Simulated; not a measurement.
**ThPtSi: geometry relaxation (part 1 of 2)**

The run: geometry relaxation of ThPtSi (Imma, 6 atoms in the cell). Method and program: DFT PBE, scalar-relativistic, plane waves, PAW, no spin polarisation.

The structure derives from a Materials Project entry. Figures and captions count atoms from 1; the log counts them from 0 in places.

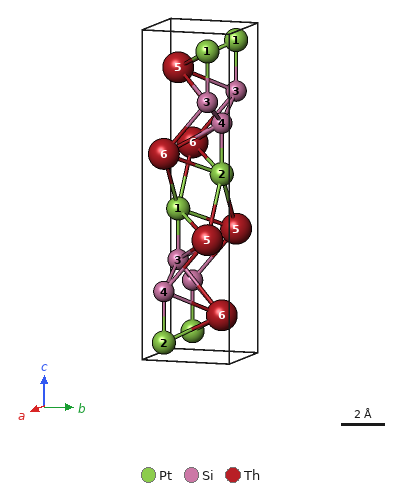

Fig. 1: The starting structure (ball-and-stick view of the cell 2 times as large as that of the calculation, set on its symmetry axes, seen slightly off an axis; atoms are numbered from 1 in the order of the input).

Input
```yaml
crystal:
  lattice:
    - [-2.0335869962, 2.1943429521, 7.908000855]
    - [2.0335869962, -2.1943429521, 7.908000855]
    - [2.0335869962, 2.1943429521, -7.908000855]
  atoms:
    - { symbol: Pt, position: [0.6945845, 0.9445845, 0.75] }
    - { symbol: Pt, position: [0.3054155, 0.0554155, 0.25] }
    - { symbol: Si, position: [0.539908, 0.789908, 0.75] }
    - { symbol: Si, position: [0.460092, 0.210092, 0.25] }
    - { symbol: Th, position: [0.122558, 0.372558, 0.75] }
    - { symbol: Th, position: [0.877442, 0.627442, 0.25] }
basis:
  ecutwfc: 420
  ecutrho_ratio: 4
kpoints:
  mp_grid: { grid: [6, 6, 6] }
hamiltonian:
  xc: pbe
scf:
  occupations: { method: gaussian, width: 0.05 }
output:
  forces: true
  stress: true
  eigenvalues: true
relax:
  f_tol: 0.04
  max_steps: 40
  cell: { stress_tol: 0.4, fix: [volume] }
```

Launch command:
```bash
dft run input.yaml --threads 8 --pin off --max-ram 12288MiB --backend cpu --events-out ev --progress --plain --runs-dir out
```

The program's output
```
basis.fft_grid_basis auto: the FFT boxes are laid along the combinations [[1, 0, 1], [0, 1, 1], [0, 0, 1]] of the cell's own vectors, 4.389, 4.067 and 8.455 Å long. The dense box has 30×30×60 points. Along the cell's own vectors, as sized, it would have 60×60×60, 4.00 times as many. Of the 8 symmetry operations that the crystal satisfies within crystal.symmetry.tolerance (time reversal apart; of a slab, those that keep its plane) the dense box along the cell's own vectors carries 8, and the one as laid loses 6 of those. basis.fft_grid_basis: typed keeps the cell's own vectors: state it where this run's energies or levels are differenced outside the engine with another run's, or held beside a run that keeps those vectors.
Engine: dft, aarch64-unknown-linux-gnu
Pseudopotentials: kind: paw
Pseudopotential: Pt, paw, valence charge 18, recommended cutoff 420 eV (normal), Pt.paw
Pseudopotential: Si, paw, valence charge 4, recommended cutoff 420 eV (normal), Si.paw
Pseudopotential: Th, paw, valence charge 12, recommended cutoff 420 eV (normal), Th.paw
Functional definition: PBE
  parameter kappa = 0.804
  parameter beta = 0.06672455060314922
  exchange = pbe_x(kappa = kappa, mu = beta*pi^2/3)
  correlation = pbe_c(beta = beta)
Crystal: 6 atoms, lattice volume = 141.154 Å³
Basis set: ecut = 420 eV, 2751 PW (Γ), FFT grids on a1+a3, a2+a3, a3, exchange–correlation on 60×60×120 points (8 copies of the dense FFT grid, shifted against one another)
Bands: 41, of which v1, the nominal top of the filled ones, is band 34 counted from 1 (33 counted from 0)
Symmetry: 8 space group operations
Space group: Imma (ITA 74), of the structure as read, at distance tolerance 5.2e-5 Å
k-points: 46 of 216
Non-local potential: Pt, projectors of the file, l = 0: 3, l = 1: 2, l = 2: 2, l = 3: 1
Non-local potential: Si, projectors of the file, l = 0: 2, l = 1: 2, l = 2: 2
Non-local potential: Th, projectors of the file, l = 0: 3, l = 1: 2, l = 2: 2, l = 3: 3
PAW form: soft (Blöchl's): semilocal exchange-correlation on the pseudo side does not see the compensation charge
PAW one-centre angular grid: Pt, 590 points (default); XC on 64 Gauss nodes
PAW one-centre angular grid: Si, 110 points (default); XC on 64 Gauss nodes
PAW one-centre angular grid: Th, 590 points (default); XC on 64 Gauss nodes
Initial density: superposition of atomic densities (neutral atoms: chi_scale 0, normalization atom), corrected by the library's trained network
Initial wavefunctions: pseudopotential atomic-orbital guess
Functional: x = pbe(κ = 0.804, μ = 0.2195149727645171), c = pbe(β = 0.06672455060314922)
SCF iter   1: F=—  HF=-52790.573145 eV  |F-HF|=—  |Δ(HF+E_count)|=         —  Δρ=4.56e-3  dr2=4.23e-2  ethr=1.77e-3  ⟨swp⟩=7.3  Hψ=7951  notcnv=0
preconditioner: auto → Kerker (q_TF=auto, 2.416 Å⁻¹)  [metal: Δε(μ)=0.013 eV  Ē_g=8.328 eV  σ=0.050 eV  W_gap=0.15  n_scr=34 (ndim 8)  ℏωp=21.7 eV  f_vac=0.000  D(μ)=4.48/eV (n_scr^D=34)]
SCF iter   2: F=—  HF=-52790.571801 eV  |F-HF|=—  |Δ(HF+E_count)|=   1.34e-3  Δρ=2.64e-3  dr2=1.29e-2  ethr=6.21e-5  ⟨swp⟩=2.1  Hψ=2424  notcnv=0  defer=8
SCF iter   3: F=—  HF=-52790.570708 eV  |F-HF|=—  |Δ(HF+E_count)|=   1.09e-3  Δρ=1.44e-3  dr2=6.04e-3  ethr=1.90e-5  ⟨swp⟩=2.3  Hψ=2706  notcnv=0  defer=8
SCF iter   4: F=—  HF=-52790.569947 eV  |F-HF|=—  |Δ(HF+E_count)|=   7.62e-4  Δρ=3.21e-4  dr2=2.33e-4  ethr=8.88e-6  ⟨swp⟩=2.0  Hψ=2388  notcnv=0  defer=8
SCF iter   5: F=—  HF=-52790.569918 eV  |F-HF|=—  |Δ(HF+E_count)|=   2.85e-5  Δρ=1.47e-4  dr2=7.54e-5  ethr=3.43e-7  ⟨swp⟩=2.0  Hψ=2474  notcnv=0  defer=8
SCF iter   6: F=—  HF=-52790.569910 eV  |F-HF|=—  |Δ(HF+E_count)|=   7.81e-6  Δρ=3.04e-5  dr2=2.57e-6  ethr=1.11e-7  ⟨swp⟩=2.2  Hψ=2369  notcnv=0  defer=44
SCF iter   7: F=-52790.569910 eV  HF=-52790.569910 eV  |F-HF|=4.50e-8  |Δ(HF+E_count)|=   2.97e-8  Δρ=6.74e-6  dr2=9.66e-8  ethr=1.47e-10  ⟨swp⟩=13.0  Hψ=9917  notcnv=0
SCF 1 converged in 7 iterations: F = -52790.569910 eV  dr2 = 9.66e-8
  greatest PAW one-centre occupation: 1.000 electrons in one spin orbital (limit 2), on the Pt atom at site 1 (counted from 0), in its partial waves of l = 0
relax step   1: F+E_penalty+E_count = -52790.56991014 eV  Δ(F+E_penalty+E_count) = +0.000e0 eV  max|allowed force component| = 3.002e-1 eV/Å  Δτ_max = 0.0000 Å  P = -10.091 GPa  Ω = 141.154 Å³  fix = [volume]  reactions: volume -10.091 GPa  (7 SCF iters, dr2 threshold 1.00e-7 eV, accepted)
Basis set: ecut = 420 eV, 2735 PW (Γ), FFT grids on a1+a3, a2+a3, a3, exchange–correlation on 60×60×120 points (8 copies of the dense FFT grid, shifted against one another)
Initial density: handed on by an earlier stage of this run
Initial wavefunctions: those handed on with the density
iter 1 solved again at ethr=1.31e-3 eV; its pass at ethr=3.10e-3 eV (dr2=8.91e-1 eV) is discarded
SCF iter   1: F=—  HF=-52790.729513 eV  |F-HF|=—  |Δ(HF+E_count)|=         —  Δρ=8.89e-3  dr2=8.90e-1  ethr=1.31e-3  ⟨swp⟩=1.0  Hψ=11929  notcnv=0
preconditioner: auto → Kerker (q_TF=auto, 2.416 Å⁻¹)  [metal: Δε(μ)=0.031 eV  Ē_g=8.405 eV  σ=0.050 eV  W_gap=0.32  n_scr=34 (ndim 8)  ℏωp=21.7 eV  f_vac=0.000  D(μ)=3.60/eV (n_scr^D=24)]
SCF iter   2: F=—  HF=-52790.656240 eV  |F-HF|=—  |Δ(HF+E_count)|=   7.33e-2  Δρ=5.28e-3  dr2=3.67e-1  ethr=1.31e-3  ⟨swp⟩=1.1  Hψ=1891  notcnv=0
SCF iter   3: F=—  HF=-52790.610682 eV  |F-HF|=—  |Δ(HF+E_count)|=   4.56e-2  Δρ=1.14e-3  dr2=2.33e-3  ethr=5.40e-4  ⟨swp⟩=4.4  Hψ=3446  notcnv=0  defer=1
SCF iter   4: F=—  HF=-52790.610578 eV  |F-HF|=—  |Δ(HF+E_count)|=   1.04e-4  Δρ=6.32e-4  dr2=8.39e-4  ethr=3.43e-6  ⟨swp⟩=2.2  Hψ=3052  notcnv=0  defer=1
SCF iter   5: F=—  HF=-52790.610473 eV  |F-HF|=—  |Δ(HF+E_count)|=   1.05e-4  Δρ=2.15e-4  dr2=3.01e-4  ethr=1.23e-6  ⟨swp⟩=2.0  Hψ=2545  notcnv=0  defer=1
SCF iter   6: F=—  HF=-52790.610427 eV  |F-HF|=—  |Δ(HF+E_count)|=   4.62e-5  Δρ=4.25e-5  dr2=6.13e-6  ethr=4.43e-7  ⟨swp⟩=2.4  Hψ=2401  notcnv=0  defer=1
SCF iter   7: F=-52790.610426 eV  HF=-52790.610426 eV  |F-HF|=7.40e-8  |Δ(HF+E_count)|=   4.26e-7  Δρ=1.17e-5  dr2=3.47e-7  ethr=8.82e-10  ⟨swp⟩=14.0  Hψ=10139  notcnv=0
SCF 2 converged in 7 iterations: F = -52790.610426 eV  dr2 = 3.47e-7
relax step   2: F+E_penalty+E_count = -52790.61042608 eV  Δ(F+E_penalty+E_count) = -4.052e-2 eV  max|allowed force component| = 1.041e-1 eV/Å  Δτ_max = 0.1026 Å  P = -9.433 GPa  Ω = 141.154 Å³  energy of the carried Pulay correction = -2.141e-17 eV  fix = [volume]  reactions: volume -9.433 GPa  (7 SCF iters, dr2 threshold 6.00e-7 eV, accepted)
Basis set: ecut = 420 eV, 2731 PW (Γ), FFT grids on a1+a3, a2+a3, a3, exchange–correlation on 60×60×120 points (8 copies of the dense FFT grid, shifted against one another)
iter 1 solved again at ethr=5.36e-6 eV; its pass at ethr=3.10e-3 eV (dr2=3.65e-3 eV) is discarded
SCF iter   1: F=—  HF=-52790.618314 eV  |F-HF|=—  |Δ(HF+E_count)|=         —  Δρ=9.61e-4  dr2=3.82e-3  ethr=5.36e-6  ⟨swp⟩=1.8  Hψ=12025  notcnv=0
preconditioner: auto → Kerker (q_TF=auto, 2.416 Å⁻¹)  [metal: Δε(μ)=0.012 eV  Ē_g=8.406 eV  σ=0.050 eV  W_gap=0.13  n_scr=34 (ndim 8)  ℏωp=21.7 eV  f_vac=0.000  D(μ)=4.74/eV (n_scr^D=38)]
SCF iter   2: F=—  HF=-52790.617903 eV  |F-HF|=—  |Δ(HF+E_count)|=   4.11e-4  Δρ=5.80e-4  dr2=1.58e-3  ethr=5.36e-6  ⟨swp⟩=1.0  Hψ=1887  notcnv=0
SCF iter   3: F=—  HF=-52790.617620 eV  |F-HF|=—  |Δ(HF+E_count)|=   2.83e-4  Δρ=1.33e-4  dr2=7.98e-5  ethr=2.33e-6  ⟨swp⟩=2.8  Hψ=2823  notcnv=0
SCF iter   4: F=—  HF=-52790.617605 eV  |F-HF|=—  |Δ(HF+E_count)|=   1.50e-5  Δρ=6.94e-5  dr2=1.06e-5  ethr=1.17e-7  ⟨swp⟩=2.0  Hψ=2510  notcnv=0
SCF iter   5: F=—  HF=-52790.617603 eV  |F-HF|=—  |Δ(HF+E_count)|=   1.41e-6  Δρ=1.82e-5  dr2=1.04e-6  ethr=1.56e-8  ⟨swp⟩=2.0  Hψ=2487  notcnv=0
SCF iter   6: F=-52790.617603 eV  HF=-52790.617603 eV  |F-HF|=5.52e-9  |Δ(HF+E_count)|=   7.24e-8  Δρ=3.54e-6  dr2=2.81e-8  ethr=8.82e-10  ⟨swp⟩=10.0  Hψ=8670  notcnv=0
SCF 3 converged in 6 iterations: F = -52790.617603 eV  dr2 = 2.81e-8
relax step   3: F+E_penalty+E_count = -52790.61760334 eV  Δ(F+E_penalty+E_count) = -7.177e-3 eV  max|allowed force component| = 7.931e-2 eV/Å  Δτ_max = 0.0100 Å  P = -9.298 GPa  Ω = 141.154 Å³  energy of the carried Pulay correction = -2.141e-17 eV  fix = [volume]  reactions: volume -9.298 GPa  (6 SCF iters, dr2 threshold 6.00e-7 eV, accepted)
Basis set: ecut = 420 eV, 2723 PW (Γ), FFT grids on a1+a3, a2+a3, a3, exchange–correlation on 60×60×120 points (8 copies of the dense FFT grid, shifted against one another)
iter 1 solved again at ethr=6.02e-6 eV; its pass at ethr=3.10e-3 eV (dr2=4.10e-3 eV) is discarded
SCF iter   1: F=—  HF=-52790.620962 eV  |F-HF|=—  |Δ(HF+E_count)|=         —  Δρ=1.48e-3  dr2=4.27e-3  ethr=6.02e-6  ⟨swp⟩=1.9  Hψ=11492  notcnv=0
preconditioner: auto → Kerker (q_TF=auto, 2.416 Å⁻¹)  [metal: Δε(μ)=0.022 eV  Ē_g=8.404 eV  σ=0.050 eV  W_gap=0.24  n_scr=34 (ndim 8)  ℏωp=21.7 eV  f_vac=0.000  D(μ)=4.75/eV (n_scr^D=38)]
SCF iter   2: F=—  HF=-52790.620351 eV  |F-HF|=—  |Δ(HF+E_count)|=   6.11e-4  Δρ=8.39e-4  dr2=1.50e-3  ethr=6.02e-6  ⟨swp⟩=1.0  Hψ=1887  notcnv=0
SCF iter   3: F=—  HF=-52790.620057 eV  |F-HF|=—  |Δ(HF+E_count)|=   2.94e-4  Δρ=2.66e-4  dr2=3.16e-4  ethr=2.20e-6  ⟨swp⟩=2.0  Hψ=2565  notcnv=0
SCF iter   4: F=—  HF=-52790.620024 eV  |F-HF|=—  |Δ(HF+E_count)|=   3.23e-5  Δρ=8.01e-5  dr2=2.73e-5  ethr=4.64e-7  ⟨swp⟩=2.0  Hψ=2449  notcnv=0
SCF iter   5: F=—  HF=-52790.620021 eV  |F-HF|=—  |Δ(HF+E_count)|=   3.88e-6  Δρ=1.91e-5  dr2=5.12e-7  ethr=4.01e-8  ⟨swp⟩=2.0  Hψ=2643  notcnv=0
SCF iter   6: F=-52790.620021 eV  HF=-52790.620021 eV  |F-HF|=2.80e-8  |Δ(HF+E_count)|=   1.66e-8  Δρ=4.97e-6  dr2=6.20e-8  ethr=5.78e-10  ⟨swp⟩=9.4  Hψ=8525  notcnv=0
SCF 4 converged in 6 iterations: F = -52790.620021 eV  dr2 = 6.20e-8
relax step   4: F+E_penalty+E_count = -52790.62002054 eV  Δ(F+E_penalty+E_count) = -2.417e-3 eV  max|allowed force component| = 2.372e-2 eV/Å  Δτ_max = 0.0145 Å  P = -9.267 GPa  Ω = 141.154 Å³  fix = [volume]  reactions: volume -9.267 GPa  (6 SCF iters, dr2 threshold 3.93e-7 eV, accepted)
Initial wavefunctions: pseudopotential atomic-orbital guess (no wavefunctions were taken with the density)
iter 1 solved again at ethr=9.98e-7 eV; its pass at ethr=3.10e-3 eV (dr2=6.79e-4 eV) is discarded
SCF iter   1: F=—  HF=-52790.620021 eV  |F-HF|=—  |Δ(HF+E_count)|=         —  Δρ=3.01e-5  dr2=1.61e-7  ethr=9.98e-7  ⟨swp⟩=3.3  Hψ=12559  notcnv=0
eigensolver tolerance schedule: the retry pair's looser diagonalisation over-reported the residual by 4206.00 of it (diagonalisation noise at an unbounded share of the residual, at the tolerance the schedule requests for it); recorded, not acted on — ethr = c·dr2/N_el stays at c = 1.0e-1
preconditioner: auto → Kerker (q_TF=auto, 2.416 Å⁻¹)  [metal: Δε(μ)=0.033 eV  Ē_g=8.400 eV  σ=0.050 eV  W_gap=0.36  n_scr=34 (ndim 8)  ℏωp=21.7 eV  f_vac=0.000  D(μ)=4.63/eV (n_scr^D=34)]
SCF iter   2: F=—  HF=-52790.620028 eV  |F-HF|=—  |Δ(HF+E_count)|=   6.38e-6  Δρ=1.50e-5  dr2=5.31e-8  ethr=2.37e-10  ⟨swp⟩=3.3  Hψ=4592  notcnv=0
SCF iter   3: F=—  HF=-52790.620029 eV  |F-HF|=—  |Δ(HF+E_count)|=   9.53e-7  Δρ=3.37e-6  dr2=1.30e-8  ethr=7.81e-11  ⟨swp⟩=2.1  Hψ=2577  notcnv=0
SCF iter   4: F=-52790.620029 eV  HF=-52790.620029 eV  |F-HF|=1.05e-9  |Δ(HF+E_count)|=   2.97e-8  Δρ=9.67e-7  dr2=3.21e-9  ethr=5.65e-12  ⟨swp⟩=9.7  Hψ=7575  notcnv=0
SCF 5 converged in 4 iterations: F = -52790.620029 eV  dr2 = 3.21e-9
relax step   5: F+E_penalty+E_count = -52790.62002857 eV  Δ(F+E_penalty+E_count) = -8.030e-6 eV  max|allowed force component| = 2.378e-2 eV/Å  Δτ_max = 0.0000 Å  P = -9.267 GPa  Ω = 141.154 Å³  fix = [volume]  reactions: volume -9.267 GPa  stress off target by 1.02e-1 GPa on what of the cell is left free  SCF on the basis re-selected at this cell (its energy is not comparable with the rows above)  (4 SCF iters)
```

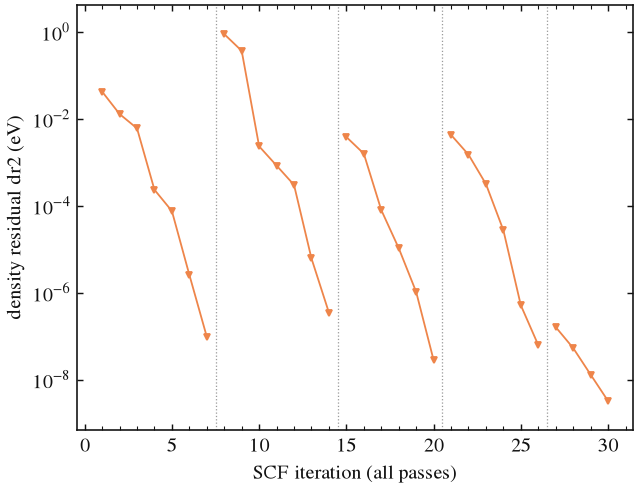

Fig. 2: Convergence of the self-consistent field: density residual dr2 against the SCF iteration. The dotted lines part the SCF passes of the relaxation: geometry steps, rejected trials and re-solves on a re-selected basis. The 5 passes take 4 to 7 iterations each, 30 in all.

Cost: the PBE fixed-volume relaxation behind this (6 atoms in its input) took 15 s (wall time) on 8 threads of Arm Neoverse V1, with a peak memory of 0.78 GiB. The host was shared with other jobs. The program was a development build.
